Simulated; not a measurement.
**CHPSi (triplet): correlated methods under varied settings**

Aim: run CHPSi (triplet) at one geometry under a spread of methods and options, and see what each costs and gives.

Method: the settings change from run to run; program: unnamed code, Gaussian basis.

22 further runs of the same task are left out: 12 that didn't finish, 10 set aside as unsound or not needed.

### Step 1. The system

The geometry is a PBE0/def2-TZVP stationary point (not a proven minimum) of the parent state, kept for this charge and spin.

4 atoms, charge 0, spin multiplicity 3.

Atoms are counted from 1 here; the program's logs count them from 0.

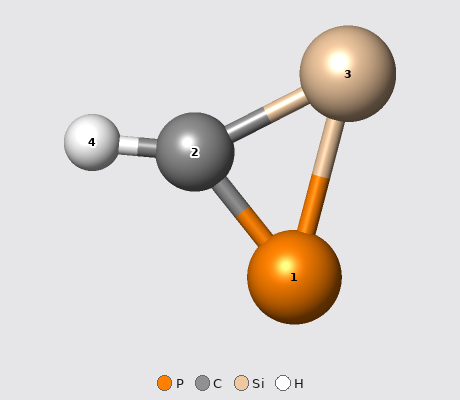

The geometry (phosphorus orange, carbon grey, silicon light orange, hydrogen white); atoms are numbered from 1 in the order of the file.

Coordinates:

```xyz
4

P     0.0000   -0.3007    1.0348
C     0.0000    1.0887    0.0781
Si    0.0000   -0.2110   -1.1854
H     0.0000    2.1493    0.3001
```

### Step 2. CCSD on UHF/STO-3G

in.yaml reads:

```yaml
crystal:
  periodic: [false, false, false]
  atoms:
    - {symbol: P, position_ang: [0.000000, -0.300730, 1.034802]}
    - {symbol: C, position_ang: [0.000000, 1.088676, 0.078110]}
    - {symbol: Si, position_ang: [0.000000, -0.211047, -1.185392]}
    - {symbol: H, position_ang: [0.000000, 2.149284, 0.300101]}
basis:
  gaussian: {orbitals: STO-3G}
magnetization: {spin_polarized: true, initial_magnetization: 2}
correlation: {method: ccsd, electrons: all, diis_vectors: 2}
accuracy: high
output: {forces: true}
```

Command:

```bash
> dft run in.yaml --threads 1 --pin off --events-out ev --progress --plain --max-ram 2393MiB
```

The program printed, shortened:

```text
Functional definition: HF
  name "HF"
  cite "Fock, Z. Phys. 61, 126 (1930) doi:10.1007/BF01340294"
  parent pbe
[...]
449 factors; integrals over basis functions are off by at most 1.9e-9 eV
[...]
mean field -17968.83821939 eV, -660.3426248465 hartree, gradient 2.1e-8 eV, S^2 2.506358; 18 other end points of the search recorded, 0 dependent functions left out
determinant -17968.83821939 eV, -660.3426248465 hartree, with singles and doubles -17972.66339303 eV, -660.4831973852 hartree
determinant -17968.14769104 eV, -660.3172483978 hartree, with singles and doubles -17972.43263595 eV, -660.4747172186 hartree
determinant -17968.03005166 eV, -660.3129252304 hartree, with singles and doubles -17972.61978864 eV, -660.4815949532 hartree
determinant -17967.69221416 eV, -660.3005099312 hartree, with singles and doubles -17971.05390240 eV, -660.4240496952 hartree
determinant -17967.57269433 eV, -660.2961176584 hartree, with singles and doubles -17971.74301706 eV, -660.4493741918 hartree
determinant -17967.47155818 eV, -660.2924009735 hartree, with singles and doubles -17972.56670697 eV, -660.4796442380 hartree
determinant -17967.37531949 eV, -660.2888642667 hartree, with singles and doubles -17971.55426536 eV, -660.4424376949 hartree
determinant -17967.24294654 eV, -660.2839996505 hartree, with singles and doubles -17971.67955631 eV, -660.4470420524 hartree
determinant -17967.09123575 eV, -660.2784243818 hartree, with singles and doubles -17971.35661302 eV, -660.4351741056 hartree
determinant -17965.64932759 eV, -660.2254352345 hartree, with singles and doubles -17968.97412452 eV, -660.3476192681 hartree
determinant -17968.83821939 eV, -660.3426248465 hartree, with singles and doubles -17972.68453952 eV, -660.4839745041 hartree
determinant -17968.14769104 eV, -660.3172483978 hartree, with singles and doubles -17972.59696041 eV, -660.4807560313 hartree
determinant -17968.03005166 eV, -660.3129252304 hartree, with singles and doubles -17972.64666423 eV, -660.4825826130 hartree
determinant -17967.47155818 eV, -660.2924009735 hartree, with singles and doubles -17972.66722693 eV, -660.4833382784 hartree
reference -17968.83821939 eV, -660.3426248465 hartree; 19, 17 occupied and 5, 7 virtual orbitals, 449 factors
second order -2.61407237 eV of doubles, -0.00000000 eV of singles
cycle   1  -3.84632161 eV  change   -1.5e-6 eV  update   3.7e-6
[...]
cycle  24  -3.84633370 eV  change  -8.0e-10 eV  update   4.2e-9
WARN: the results are in doubt because among natural orbitals full CI differs from the method by -0.092 eV
[...]
Total energy: -17972.68455309 eV, -660.4839750029 hartree
Atom 0 at     0.000000    -0.300730     1.034802 Å, force    -0.000000    -1.648927     3.814859 eV/Å
Atom 1 at     0.000000     1.088676     0.078110 Å, force    -0.000000    -0.600158    -2.665749 eV/Å
Atom 2 at     0.000000    -0.211047    -1.185392 Å, force     0.000000     1.509425    -1.355176 eV/Å
Atom 3 at     0.000000     2.149284     0.300101 Å, force     0.000000     0.739660     0.206066 eV/Å
Dipole moment:     0.000000     0.072339     0.029637 e Å
In doubt: among natural orbitals full CI differs from the method by -0.092 eV
```

Wall time 54 s (1 thread of Intel Xeon at 2.50GHz, shared host).

From the report: ⟨S²⟩ of the determinant 2.506 (pure triplet: 2.00); correlation -3.8463 eV; T1 0.040; largest double amplitude 0.18. The determinant is far from a pure spin state, so its energy mixes those of several spin states (harmless only where they are near-degenerate, as at dissociation). Mind the lines of doubt at the end of the log.

### Step 3. MP2 on UHF/cc-pVDZ

Edit in.yaml of step 2 so:

```diff
@@ -8,6 +8,4 @@
 basis:
-  gaussian: {orbitals: STO-3G}
+  gaussian: {orbitals: cc-pVDZ, fitting: {mean_field: def2-universal-jkfit}}
 magnetization: {spin_polarized: true, initial_magnetization: 2}
-correlation: {method: ccsd, electrons: all, diis_vectors: 2}
-accuracy: high
-output: {forces: true}
+correlation: {method: mp2, electrons: outside_noble_gas}
```

The command is unchanged.

The program printed, shortened:

```text
Functional definition: HF
  name "HF"
  cite "Fock, Z. Phys. 61, 126 (1930) doi:10.1007/BF01340294"
  parent pbe
[...]
349 factors; integrals over basis functions are off by at most 2.4e-1 eV
[...]
mean field -18177.04858306 eV, -667.9942145815 hartree, gradient 2.4e-6 eV, S^2 2.323629; 11 other end points of the search recorded, 0 dependent functions left out
11 core orbitals not correlated: weight in the atoms' cores, before any rotation towards them, 1.000 or more for the frozen orbitals, at most 0.000 for the correlated occupied ones
reference -18177.04858306 eV, -667.9942145815 hartree; 8, 6 occupied and 36, 38 virtual orbitals, 349 factors
second order -7.65278613 eV of doubles, -0.00000000 eV of singles
Total energy: -18184.70136919 eV, -668.2754492844 hartree
```

Wall time 44 s (1 thread of Intel Xeon at 2.50GHz, shared host).

From the report: ⟨S²⟩ of the determinant 2.324 (pure triplet: 2.00).

### Step 4. BCCD/cc-pVDZ

in.yaml reads:

```yaml
crystal:
  periodic: [false, false, false]
  atoms:
    - {symbol: P, position_ang: [0.000000, -0.300730, 1.034802]}
    - {symbol: C, position_ang: [0.000000, 1.088676, 0.078110]}
    - {symbol: Si, position_ang: [0.000000, -0.211047, -1.185392]}
    - {symbol: H, position_ang: [0.000000, 2.149284, 0.300101]}
basis:
  gaussian: {orbitals: cc-pVDZ, fitting: {mean_field: def2-universal-jkfit}, point_charges: [{charge: -1.00, position_ang: [4.075, -0.230, 0.590]}]}
magnetization: {spin_polarized: false, initial_magnetization: 2}
hamiltonian: {xc: {name: PBE0}}
correlation: {method: bccd, electrons: valence}
output: {forces: true}
```

The command is unchanged.

The program printed, shortened:

```text
Functional definition: PBE0
  name "PBE0"
  cite "Adamo & Barone, J. Chem. Phys. 110, 6158 (1999) doi:10.1063/1.478522"
  cite "Perdew, Burke & Ernzerhof, Phys. Rev. Lett. 77, 3865 (1996) doi:10.1103/PhysRevLett.77.3865"
  parent pbe
[...]
349 factors; integrals over basis functions are off by at most 2.4e-1 eV
[...]
mean field -18207.42614447 eV, -669.1105693724 hartree, gradient 2.7e-6 eV, S^2 2.000000; 8 other end points of the search recorded, 0 dependent functions left out
[...]
11 core orbitals not correlated: weight in the atoms' cores, before any rotation towards them, 1.000 or more for the frozen orbitals, at most 0.000 for the correlated occupied ones
reference -18176.29104428 eV, -667.9663755448 hartree; 8, 6 occupied and 36, 38 virtual orbitals, 349 factors
second order -8.84964902 eV of doubles, -0.32717473 eV of singles
cycle   1  -9.20446423 eV  change   -3.0e-2 eV  update   9.7e-2
[...]
cycle  27  -9.60821398 eV  change   -8.7e-8 eV  update   1.6e-7
WARN: the results are in doubt because among natural orbitals full CI differs from the method by -0.083 eV
[...]
Total energy: -18185.89925827 eV, -668.3194708960 hartree
Atom 0 at     0.000000    -0.300730     1.034802 Å, force     0.077556    -1.367540     3.878151 eV/Å
Atom 1 at     0.000000     1.088676     0.078110 Å, force    -0.250131     0.177642    -1.211740 eV/Å
Atom 2 at     0.000000    -0.211047    -1.185392 Å, force     0.084821     0.786760    -2.536374 eV/Å
Atom 3 at     0.000000     2.149284     0.300101 Å, force     0.152913     0.395750    -0.122090 eV/Å
Dipole moment:     0.246837     0.169191     0.136481 e Å
In doubt: among natural orbitals full CI differs from the method by -0.083 eV
```

It took 66 s on 1 thread of Intel Xeon at 2.50GHz, shared host.

From the report: correlation -9.6082 eV; largest double amplitude 0.08. The program marks this result as in doubt; its last lines say why.

### Step 5. NEVPT4(SD)(4,3)/STO-3G

in.yaml reads:

```yaml
crystal:
  periodic: [false, false, false]
  atoms:
    - {symbol: P, position_ang: [0.000000, -0.300730, 1.034802]}
    - {symbol: C, position_ang: [0.000000, 1.088676, 0.078110]}
    - {symbol: Si, position_ang: [0.000000, -0.211047, -1.185392]}
    - {symbol: H, position_ang: [0.000000, 2.149284, 0.300101]}
basis:
  gaussian: {orbitals: STO-3G}
magnetization: {spin_polarized: false, initial_magnetization: 2}
correlation: {method: fic_nevpt4_sd, electrons: all, active_space: {window: {electrons: 4, orbitals: 3}}}
accuracy: high
```

Launched as before.

The program printed, shortened:

```text
Functional definition: HF
  name "HF"
  cite "Fock, Z. Phys. 61, 126 (1930) doi:10.1007/BF01340294"
  parent pbe
[...]
449 factors; integrals over basis functions are off by at most 1.9e-9 eV
[...]
mean field -17967.92323397 eV, -660.3089997525 hartree, gradient 8.9e-8 eV, S^2 2.000000; 6 other end points of the search recorded, 0 dependent functions left out
reference -17967.92323397 eV, -660.3089997525 hartree; 19, 17 occupied and 5, 7 virtual orbitals, 449 factors
state -17967.92323397 eV, -660.3089997525 hartree
state -17967.92323397 eV, -660.3089997525 hartree; corrected -17972.51973794 eV, -660.4779181580 hartree
state -17967.54134940 eV, -660.2949657534 hartree
state -17967.54134940 eV, -660.2949657534 hartree; corrected -17970.94495206 eV, -660.4200458442 hartree
state -17967.92323397 eV, -660.3089997525 hartree; corrected -17972.51973794 eV, -660.4779181580 hartree
WARN: 1 active orbitals are nearly empty or full. The corrections depend on them more than the energy does, and are more stable in an active space without them
Total energy: -17972.51973794 eV, -660.4779181580 hartree
```

It took 12 s on 1 thread of Intel Xeon at 2.50GHz, shared host.

From the report: 4 determinants; active occupations 2.00, 1.00, 1.00. The report marks this result as in doubt.

### Step 6. MP2 on ROHF/def2-SVP

Edit in.yaml of step 5 so:

```diff
@@ -8,5 +8,4 @@
 basis:
-  gaussian: {orbitals: STO-3G}
+  gaussian: {orbitals: def2-SVP, fitting: {mean_field: def2-universal-jkfit}}
 magnetization: {spin_polarized: false, initial_magnetization: 2}
-correlation: {method: fic_nevpt4_sd, electrons: all, active_space: {window: {electrons: 4, orbitals: 3}}}
-accuracy: high
+correlation: {method: mp2, electrons: outside_noble_gas}
```

Launched as before.

The program printed, shortened:

```text
Functional definition: HF
  name "HF"
  cite "Fock, Z. Phys. 61, 126 (1930) doi:10.1007/BF01340294"
  parent pbe
[...]
349 factors; integrals over basis functions are off by at most 2.3e-1 eV
[...]
mean field -18170.23552549 eV, -667.7438393339 hartree, gradient 2.8e-6 eV, S^2 2.000000; 11 other end points of the search recorded, 0 dependent functions left out
[...]
11 core orbitals not correlated: weight in the atoms' cores, before any rotation towards them, 1.000 or more for the frozen orbitals, at most 0.000 for the correlated occupied ones
reference -18170.23552549 eV, -667.7438393339 hartree; 8, 6 occupied and 36, 38 virtual orbitals, 349 factors
second order -8.30911970 eV of doubles, -0.11059729 eV of singles
Total energy: -18178.65524248 eV, -668.0532582262 hartree
```

Wall time 38 s (1 thread of Intel Xeon at 2.50GHz, shared host).

### Step 7. BCCD on UHF/STO-3G

in.yaml reads:

```yaml
crystal:
  periodic: [false, false, false]
  atoms:
    - {symbol: P, position_ang: [0.000000, -0.300730, 1.034802]}
    - {symbol: C, position_ang: [0.000000, 1.088676, 0.078110]}
    - {symbol: Si, position_ang: [0.000000, -0.211047, -1.185392]}
    - {symbol: H, position_ang: [0.000000, 2.149284, 0.300101]}
basis:
  gaussian: {orbitals: STO-3G}
magnetization: {spin_polarized: true, initial_magnetization: 2}
correlation: {method: bccd, electrons: outside_noble_gas}
```

The command is unchanged.

The program printed, shortened:

```text
Functional definition: HF
  name "HF"
  cite "Fock, Z. Phys. 61, 126 (1930) doi:10.1007/BF01340294"
  parent pbe
[...]
271 factors; integrals over basis functions are off by at most 3.9e-5 eV
[...]
mean field -17968.83802772 eV, -660.3426178027 hartree, gradient 8.5e-7 eV, S^2 2.506351; 18 other end points of the search recorded, 0 dependent functions left out
determinant -17968.83802772 eV, -660.3426178027 hartree, with singles and doubles -17972.56302015 eV, -660.4795087496 hartree
determinant -17968.14749239 eV, -660.3172410977 hartree, with singles and doubles -17972.33189863 eV, -660.4710151907 hartree
determinant -17968.02986653 eV, -660.3129184268 hartree, with singles and doubles -17972.51798437 eV, -660.4778537152 hartree
determinant -17967.69196566 eV, -660.3005007991 hartree, with singles and doubles -17970.95106138 eV, -660.4202703577 hartree
[...]
determinant -17968.14749239 eV, -660.3172410977 hartree, with singles and doubles -17972.49627929 eV, -660.4770560684 hartree
determinant -17968.02986653 eV, -660.3129184268 hartree, with singles and doubles -17972.54582917 eV, -660.4788769930 hartree
determinant -17967.47137350 eV, -660.2923941866 hartree, with singles and doubles -17972.56624557 eV, -660.4796272818 hartree
11 core orbitals not correlated: weight in the atoms' cores, before any rotation towards them, 1.000 or more for the frozen orbitals, at most 0.000 for the correlated occupied ones
reference -17968.83802772 eV, -660.3426178027 hartree; 8, 6 occupied and 5, 7 virtual orbitals, 271 factors
second order -2.50414534 eV of doubles, -0.00000000 eV of singles
cycle   1  -3.77749981 eV  change   -3.1e-2 eV  update   5.3e-2
[...]
cycle  16  -3.71958085 eV  change   -8.1e-9 eV  update   5.6e-6
WARN: the results are in doubt because among natural orbitals full CI differs from the method by -0.108 eV
Total energy: -17972.55760856 eV, -660.4793098776 hartree
In doubt: among natural orbitals full CI differs from the method by -0.108 eV
```

Wall time 23 s (1 thread of Intel Xeon at 2.50GHz, shared host).

From the report: ⟨S²⟩ of the determinant 2.506 (pure triplet: 2.00); correlation -3.7196 eV; largest double amplitude 0.15. The determinant is far from a pure spin state, so its energy mixes those of several spin states (harmless only where they are near-degenerate, as at dissociation). The program marks this result as in doubt; its last lines say why.

### Step 8. CASSCF(12,7)/6-31G

Edit in.yaml of step 7 so:

```diff
@@ -8,4 +8,4 @@
 basis:
-  gaussian: {orbitals: STO-3G}
-magnetization: {spin_polarized: true, initial_magnetization: 2}
-correlation: {method: bccd, electrons: outside_noble_gas}
+  gaussian: {orbitals: 6-31G}
+magnetization: {spin_polarized: false, initial_magnetization: 2}
+correlation: {active_space: {window: {electrons: 12, orbitals: 7}, states: [{multiplicity: 3, weights: [1, 1]}]}}
```

Launched as before.

The program printed:

```text
Functional definition: HF
  name "HF"
  cite "Fock, Z. Phys. 61, 126 (1930) doi:10.1007/BF01340294"
  parent pbe
  exchange = exact_x
  correlation = 0
800 factors; integrals over basis functions are off by at most 1.1e-7 eV
mean field evaluation 1: about -18171.6796 eV, gradient 2.0e1 eV
mean field evaluation 2: about -18171.6858 eV, gradient 2.0e1 eV
mean field evaluation 4: about -18173.1775 eV, gradient 2.1e0 eV
mean field evaluation 8: about -18173.2468 eV, gradient 2.4e-1 eV
mean field evaluation 16: about -18172.3408 eV, gradient 3.4e0 eV
mean field evaluation 32: about -18173.1292 eV, gradient 2.3e0 eV
mean field evaluation 64: about -18173.2499 eV, gradient 7.0e-2 eV
mean field evaluation 96: about -18173.2192 eV, gradient 6.1e-1 eV
mean field -18173.25002365 eV, -667.8546200980 hartree, gradient 1.9e-6 eV, S^2 2.000000; 9 other end points of the search recorded, 0 dependent functions left out
reference -18173.25002365 eV, -667.8546200980 hartree; 19, 17 occupied and 18, 20 virtual orbitals, 800 factors
state -18173.20436421 eV, -667.8529421444 hartree
state -18172.18514450 eV, -667.8154865108 hartree
Total energy: -18172.69475435 eV, -667.8342143276 hartree
```

Run time: 47 s. Hardware: 1 thread of Intel Xeon at 2.50GHz, shared host.

From the report: 49 determinants; active occupations (of the averaged states) 2.00, 2.00, 1.99, 1.99, 1.51, 1.50, 1.01.

### Step 9. CCSD(T) on ROHF/cc-pVDZ

Edit in.yaml of step 8 so:

```diff
@@ -8,4 +8,4 @@
 basis:
-  gaussian: {orbitals: 6-31G}
+  gaussian: {orbitals: cc-pVDZ}
 magnetization: {spin_polarized: false, initial_magnetization: 2}
-correlation: {active_space: {window: {electrons: 12, orbitals: 7}, states: [{multiplicity: 3, weights: [1, 1]}]}}
+correlation: {method: ccsd_t, electrons: outside_noble_gas, diis_vectors: 1}
```

Same command.

The program printed, shortened:

```text
Functional definition: HF
  name "HF"
  cite "Fock, Z. Phys. 61, 126 (1930) doi:10.1007/BF01340294"
  parent pbe
[...]
553 factors; integrals over basis functions are off by at most 1.3e-3 eV
[...]
mean field -18176.62348383 eV, -667.9785924729 hartree, gradient 3.1e-6 eV, S^2 2.000000; 16 other end points of the search recorded, 0 dependent functions left out
[...]
determinant -18176.62348383 eV, -667.9785924729 hartree, with singles and doubles -18185.93738155 eV, -668.3208719008 hartree
determinant -18176.36328882 eV, -667.9690304826 hartree, with singles and doubles -18185.63304042 eV, -668.3096875707 hartree
determinant -18176.32244807 eV, -667.9675296126 hartree, with singles and doubles -18185.80172934 eV, -668.3158867740 hartree
determinant -18175.66525261 eV, -667.9433781249 hartree, with singles and doubles -18184.31970686 eV, -668.2614234525 hartree
[...]
determinant -18174.29682908 eV, -667.8930894877 hartree, with singles and doubles -18183.01772980 eV, -668.2135766780 hartree
determinant -18176.62348383 eV, -667.9785924729 hartree, with singles and doubles -18185.94667982 eV, -668.3212136062 hartree
determinant -18176.36328882 eV, -667.9690304826 hartree, with singles and doubles -18185.78620078 eV, -668.3153161099 hartree
determinant -18176.32244807 eV, -667.9675296126 hartree, with singles and doubles -18185.88305454 eV, -668.3188754201 hartree
11 core orbitals not correlated: weight in the atoms' cores, before any rotation towards them, 1.000 or more for the frozen orbitals, at most 0.000 for the correlated occupied ones
reference -18176.62348383 eV, -667.9785924729 hartree; 8, 6 occupied and 36, 38 virtual orbitals, 553 factors
second order -8.41688099 eV of doubles, -0.11645883 eV of singles
cycle   1  -9.32319949 eV  change   -3.5e-6 eV  update   3.8e-6
perturbative correction -0.46787775 eV, -0.0171941902 hartree
Total energy: -18186.41456108 eV, -668.3384079250 hartree
```

Wall time 94 s (1 thread of Intel Xeon at 2.50GHz, shared host).

From the report: correlation -9.7911 eV; T1 0.037; largest double amplitude 0.07.

### Step 10. All runs side by side

 † marks a result that the program doubts.

```csv
level,correlated,functions,energy (eV),time
CCSD on UHF/STO-3G †,all,24,-17972.6846,54 s
MP2 on UHF/cc-pVDZ,outside noble gas,55,-18184.7014,44 s
"BCCD/cc-pVDZ (beside a point charge, on PBE0 orbitals) †",valence,55,-18185.8993,66 s
"NEVPT4(SD)(4,3)/STO-3G †",all,24,-17972.5197,12 s
MP2 on ROHF/def2-SVP,outside noble gas,55,-18178.6552,38 s
BCCD on UHF/STO-3G †,outside noble gas,24,-17972.5576,23 s
"CASSCF(12,7)/6-31G (mean of several states)",,37,-18172.6948,47 s
CCSD(T) on ROHF/cc-pVDZ,outside noble gas,55,-18186.4146,94 s
```

### Step 11. Outcome

| quantity | value |
| --- | --- |
| runs | 8 |
| quickest | NEVPT4(SD)(4,3)/STO-3G †, 12 s |
| slowest | CCSD(T) on ROHF/cc-pVDZ, 94 s |

Total energies in different bases, with other cores or another treatment of relativity can't be set against each other. CCSD(T) on ROHF/cc-pVDZ took 8 times as long as NEVPT4(SD)(4,3)/STO-3G †; the jobs differ in more than the method.
